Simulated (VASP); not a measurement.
# GaN: structure and properties in VASP, part 5 of 5

What structure does GaN take at this level, and what are its properties? The start is a computed cell from the Materials Project.

VASP 6.6.1; r2SCAN with rVV10; plane waves and PAW (Ga_d, N).

So far, gap on the k-mesh (eV): step 2 (full relaxation (r2SCAN + rVV10)) 2.13; step 5 (density of states (r2SCAN + rVV10)) 2.13; step 6 (electric field gradients (r2SCAN + rVV10)) 2.13; step 7 (volume scan with r2SCAN + rVV10) 2.55; step 8 (volume scan with r2SCAN + rVV10 (run 2)) 2.41.

## 12. Volume scan with r2SCAN + rVV10 (run 6)

Contents of INCAR:

```
SYSTEM = GaN
PREC = Accurate
ENCUT = 520
EDIFF = 1E-06
NELM = 100
ISMEAR = 0
SIGMA = 0.05
LREAL = .FALSE.
ALGO = Normal
METAGGA = R2SCAN
LUSE_VDW = .TRUE.
IVDW_NL = 2
BPARAM = 11.95
CPARAM = 0.0093
LASPH = .TRUE.
NBANDS = 15
LORBIT = 11
LWAVE = .FALSE.
LCHARG = .FALSE.
KPAR = 2
ISIF = 2
```

Contents of POSCAR:

```
GaN
1.0
    0.0000000000      2.2774847744      2.2774847744
    2.2774847744      0.0000000000      2.2774847744
    2.2774847744      2.2774847744      0.0000000000
Ga N
1 1
Direct
    0.0000000000      0.0000000000      0.0000000000
    0.7500000000      0.7500000000      0.7500000000
```

Contents of KPOINTS:

```
Automatic mesh
0
Gamma
7 7 7
0 0 0
```

Potentials, in the order of the species: Ga_d and N (PBE family, release 64).

The run is started by

```console
$ mpirun -np 2 vasp_std
```

Output:

```text
[... set-up lines as in an earlier step ...]
 entering main loop
       N       E                     dE             d eps       ncg     rms          rms(c)
Total rVV10 correction in eV:      0.4690662    19.3421240
Total rVV10 correction in eV:      0.4690662    19.3421240
DAV:   1     0.677073644897E+02    0.67707E+02   -0.97115E+03   688   0.218E+03
DAV:   2    -0.204807532221E+02   -0.88188E+02   -0.82181E+02   684   0.340E+02
DAV:   3    -0.261724619493E+02   -0.56917E+01   -0.56724E+01   670   0.737E+01
DAV:   4    -0.262433624116E+02   -0.70900E-01   -0.70894E-01   783   0.889E+00
DAV:   5    -0.262443147935E+02   -0.95238E-03   -0.95237E-03   698   0.944E-01    0.699E+00
Total rVV10 correction in eV:      0.4886943    19.3421224
Total rVV10 correction in eV:      0.4886943    19.3421224
DAV:   6    -0.212960055038E+02    0.49483E+01   -0.37082E+00   914   0.426E+01    0.245E+00
Total rVV10 correction in eV:      0.4939114    19.3421224
Total rVV10 correction in eV:      0.4939114    19.3421224
DAV:   7    -0.213718102841E+02   -0.75805E-01   -0.39246E-01   656   0.731E+00    0.170E+00
[...]
Total rVV10 correction in eV:      0.5013435    19.3421225
Total rVV10 correction in eV:      0.5013435    19.3421225
DAV:  11    -0.213802178305E+02   -0.64368E-04   -0.16567E-04   775   0.334E-01    0.588E-02
Total rVV10 correction in eV:      0.5013833    19.3421225
Total rVV10 correction in eV:      0.5013833    19.3421225
DAV:  12    -0.213801832632E+02    0.34567E-04   -0.76558E-05   893   0.174E-01    0.264E-02
Total rVV10 correction in eV:      0.5014528    19.3421225
Total rVV10 correction in eV:      0.5014528    19.3421225
DAV:  13    -0.213801662391E+02    0.17024E-04   -0.19052E-05   921   0.983E-02    0.925E-03
Total rVV10 correction in eV:      0.5014594    19.3421225
Total rVV10 correction in eV:      0.5014594    19.3421225
DAV:  14    -0.213801633137E+02    0.29254E-05   -0.53248E-06   705   0.212E-02    0.365E-03
Total rVV10 correction in eV:      0.5014707    19.3421225
Total rVV10 correction in eV:      0.5014707    19.3421225
DAV:  15    -0.213801625964E+02    0.71727E-06   -0.43374E-07   412   0.161E-02
Total rVV10 correction in eV:      0.5014683    19.3421225
Total rVV10 correction in eV:      0.5014683    19.3421225
Total rVV10 correction in eV:      0.5014722    19.3421225
Total rVV10 correction in eV:      0.5014722    19.3421225
   1 F= -.21380163E+02 E0= -.21380163E+02  d E =-.773348E-20
```

The job ended after 21 s (2 MPI ranks of Intel Xeon 6975P-C (Granite Rapids), shared host; peak memory 0.39 GiB; 39 s of CPU time).

OUTCAR, selected parts (step 12):

```text
  Total       -1.0537905     -1.0537905     -1.0537905      0.0000000     -0.0000000      0.0000000
  in kB      -71.4608895    -71.4608895    -71.4608895      0.0000000     -0.0000000      0.0000000
  external PRESSURE =     -71.4608895 kB  Pullay stress =       0.0000000 kB

 POSITION                                       TOTAL-FORCE (eV/Angst)
 -----------------------------------------------------------------------------------
      0.00000      0.00000      0.00000        -0.000000     -0.000000     -0.000000
      3.41623      3.41623      3.41623         0.000000      0.000000      0.000000
 -----------------------------------------------------------------------------------
    total drift:                               -0.000013     -0.000013     -0.000014

  FREE ENERGIE OF THE ION-ELECTRON SYSTEM (eV)
  ---------------------------------------------------
  free  energy   TOTEN  =       -21.3801625964 eV

  energy  without entropy=      -21.3801625964  energy(sigma->0) =      -21.38016260

[... 1 part as in an earlier step ...]

[... 2 further parts left out ...]
[key lines of the parts left out:]
E-fermi :   4.9733
```

The pressure falls from -3.70 to -7.15 GPa.

The run ends at a pressure of -7.15 GPa.

## 13. Volume scan with r2SCAN + rVV10 (run 7)

A prediction first. A parabola through the 6 pressures of evenly scaled cells so far, P = 0.03 -199.2 t +442 t² GPa with t = ln(V/V₁) and V₁ the volume at scale 1, gives -10.08 GPa at t = +0.0583.

INCAR is that of step 12.

Contents of POSCAR:

```
GaN
1.0
    0.0000000000      2.2919914379      2.2919914379
    2.2919914379      0.0000000000      2.2919914379
    2.2919914379      2.2919914379      0.0000000000
Ga N
1 1
Direct
    0.0000000000      0.0000000000      0.0000000000
    0.7500000000      0.7500000000      0.7500000000
```

KPOINTS is that of step 12.

The run is started by

```console
$ mpirun -np 2 vasp_std
```

Output:

```text
[... set-up lines as in an earlier step ...]
 entering main loop
       N       E                     dE             d eps       ncg     rms          rms(c)
Total rVV10 correction in eV:      0.4728584    19.3421240
Total rVV10 correction in eV:      0.4728584    19.3421240
DAV:   1     0.799929877720E+02    0.79993E+02   -0.97457E+03   647   0.225E+03
DAV:   2    -0.189301960346E+02   -0.98923E+02   -0.91596E+02   684   0.362E+02
DAV:   3    -0.261069054525E+02   -0.71767E+01   -0.71448E+01   684   0.822E+01
DAV:   4    -0.262010569746E+02   -0.94152E-01   -0.94140E-01   734   0.101E+01
DAV:   5    -0.262023028440E+02   -0.12459E-02   -0.12458E-02   747   0.107E+00    0.692E+00
Total rVV10 correction in eV:      0.4923487    19.3421223
Total rVV10 correction in eV:      0.4923487    19.3421223
DAV:   6    -0.212706244154E+02    0.49317E+01   -0.37157E+00   886   0.420E+01    0.244E+00
Total rVV10 correction in eV:      0.4973365    19.3421224
Total rVV10 correction in eV:      0.4973365    19.3421224
DAV:   7    -0.213474662498E+02   -0.76842E-01   -0.37420E-01   684   0.730E+00    0.169E+00
[...]
Total rVV10 correction in eV:      0.5048852    19.3421224
Total rVV10 correction in eV:      0.5048852    19.3421224
DAV:  16    -0.213558555493E+02    0.20441E-04   -0.17155E-05   914   0.669E-02    0.278E-02
Total rVV10 correction in eV:      0.5049234    19.3421224
Total rVV10 correction in eV:      0.5049234    19.3421224
DAV:  17    -0.213558446189E+02    0.10930E-04   -0.93567E-06   920   0.496E-02    0.147E-02
Total rVV10 correction in eV:      0.5049420    19.3421224
Total rVV10 correction in eV:      0.5049420    19.3421224
DAV:  18    -0.213558421735E+02    0.24454E-05   -0.19286E-06   496   0.246E-02    0.955E-03
Total rVV10 correction in eV:      0.5049668    19.3421224
Total rVV10 correction in eV:      0.5049668    19.3421224
DAV:  19    -0.213558388571E+02    0.33164E-05   -0.36110E-06   687   0.295E-02    0.162E-03
Total rVV10 correction in eV:      0.5049698    19.3421224
Total rVV10 correction in eV:      0.5049698    19.3421224
DAV:  20    -0.213558388181E+02    0.38974E-07   -0.68189E-07   349   0.763E-03
Total rVV10 correction in eV:      0.5049695    19.3421224
Total rVV10 correction in eV:      0.5049695    19.3421224
Total rVV10 correction in eV:      0.5049694    19.3421224
Total rVV10 correction in eV:      0.5049694    19.3421224
   1 F= -.21355839E+02 E0= -.21355839E+02  d E =-.472567E-15
```

Wall time 28 s (2 MPI ranks); peak memory 0.39 GiB; 54 s of CPU time.

From OUTCAR (step 13):

```text
  Total       -1.5310357     -1.5310357     -1.5310357     -0.0000000     -0.0000000     -0.0000000
  in kB     -101.8654539   -101.8654539   -101.8654539     -0.0000000     -0.0000000     -0.0000000
  external PRESSURE =    -101.8654539 kB  Pullay stress =       0.0000000 kB

 POSITION                                       TOTAL-FORCE (eV/Angst)
 -----------------------------------------------------------------------------------
      0.00000      0.00000      0.00000        -0.000000     -0.000000     -0.000000
      3.43799      3.43799      3.43799         0.000000      0.000000      0.000000
 -----------------------------------------------------------------------------------
    total drift:                               -0.000015     -0.000015     -0.000015

  FREE ENERGIE OF THE ION-ELECTRON SYSTEM (eV)
  ---------------------------------------------------
  free  energy   TOTEN  =       -21.3558388181 eV

  energy  without entropy=      -21.3558388181  energy(sigma->0) =      -21.35583882

[... 1 part as in an earlier step ...]

[... 2 further parts left out ...]
[key lines of the parts left out:]
E-fermi :   4.7268
```

The pressure falls from -7.15 to -10.19 GPa. The parabola predicted -10.08 GPa, +0.11 GPa off.

## 14. The series together

Times are for 2 MPI ranks of Intel Xeon 6975P-C (Granite Rapids), shared host. The runs compared:

```csv
no.,volume scale,energy above the lowest point (meV/atom),pressure (GPa),gap on the k-mesh (eV),time,memory (GiB)
1,0.94,29.04,14.11,2.545,21 s,0.39
2,0.96,12.61,8.802,2.407,23 s,0.39
3,0.98,3.2,4.224,2.268,37 s,0.4
4,1,0,0.07798,2.133,28 s,0.41
5,1.02,2.5,-3.702,2.002,23 s,0.39
6,1.04,10.11,-7.146,1.873,21 s,0.39
7,1.06,22.27,-10.19,1.747,28 s,0.39
```

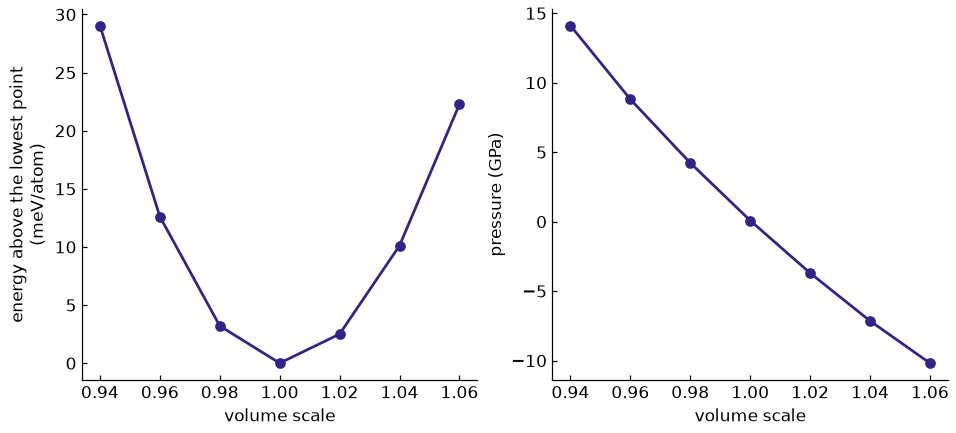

The series as plots.

## 15. Fit for r2SCAN + rVV10

This step: Birch-Murnaghan fit, r2SCAN with rVV10; plane waves and PAW (VASP 6.6.1).

No new run; the numbers come from the runs before.

Numbers from this step:

| Property | Result |
| --- | --- |
| pressure derivative of the bulk modulus | 4.223 |
| r.m.s. error of the fit | 1.22e-5 eV/atom |
| minimum inside the sampled range | yes |
| bulk modulus | 198.5 GPa |
| equilibrium volume of the fit | 11.37 Å³/atom |

Energy above the fitted minimum against volume:

```
volume (Å³/atom)  energy above the fitted minimum (eV/atom)
          10.677                                     0.0290
          10.905                                     0.0126
          11.132                                    0.00319
          11.359                                    -1.0e-5
          11.586                                    0.00249
          11.813                                     0.0101
          12.040                                     0.0223
```

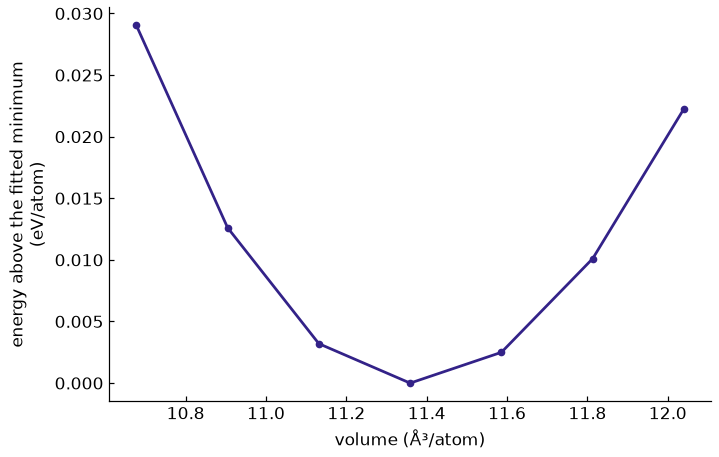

Energy above the fitted minimum, plotted against volume.

The fitted volume lies +0.08 % from the relaxed one.

## 16. What came out

```
relaxed volume                                             : 11.36 Å³/atom
relaxed conventional cell a, b, c                          : 4.496, 4.496, 4.496 Å
space group after relaxing, within 0.02 Å                  : F-43m (No. 216)
band gap                                                   : 2.13 eV, direct
gap among the points of the DOS mesh alone, an upper bound : 2.13 eV
largest field gradient Vzz                                 : zero within the noise on all sites
bulk modulus from the fit                                  : 199 GPa
volume from the fit                                        : 11.4 Å³/atom
```

What this shows: With r2SCAN + rVV10, GaN relaxes to 11.36 Å³/atom in space group F-43m (held by the symmetry of the run), has a direct gap of 2.13 eV and has a bulk modulus of 199 GPa. Band structure (r2SCAN + rVV10): The path shows a direct gap of 2.13 eV (valence top at Γ, conduction bottom at Γ). Semilocal functionals usually underestimate gaps. Spin-orbit coupling is left out; it would split some degenerate bands. No search among competing phases was made, and a listed structure need not be the one stable at ambient conditions. All values are for a static lattice at zero temperature.

[Lines on the potential files, build, host, timing and source positions are cut from VASP's logs without a mark.]

[Logs are printed without paths, hosts, clocks, repeated set-up lines and the standing remarks that a program may print on its own settings, such as how far it seeks lower states.]

[Hosts, paths, dates, database ids (printed as entryN), source tags and the programs' standing remarks are cut or masked in the printed files.]

[A measured line is paired with the nearest computed mode of its activity, which favours agreement.]

[In band tables of VASP the shares of atoms and orbitals are scaled to a sum of 1 inside the atoms' spheres.]
